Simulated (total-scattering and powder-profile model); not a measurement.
# Ca₅Ga₂N₄: the same G(r) from short and from long data

Ca₅Ga₂N₄, orthorhombic, space group Cmce (No. 64), with a = 4.855 Å, b = 11.138 Å and c = 14.305 Å (computed by DFT). G(r) was computed from the structure for X-rays, with the data cut at Q = 8, 16 and 25 Å⁻¹.

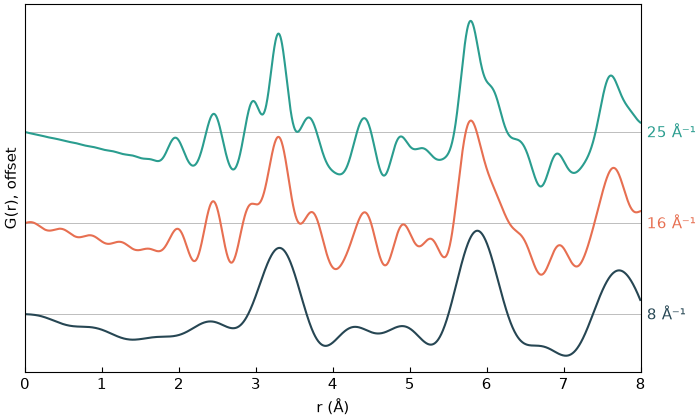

Two distances can be told apart only if they differ by about π/Q_max, which is 0.39 Å at 8 Å⁻¹ and 0.13 Å at 25 Å⁻¹. Thermal motion sets another limit: the pairs at the first distance alone give a peak about 0.21 Å wide, however far the data go. The cut also leaves ripples around every peak, with a period of about 2π/Q_max, 0.79 Å in the lowest curve. They are no distances, though they look like small peaks. The structure is taken as given: this run doesn't tell whether it is the form that the compound takes at room conditions.
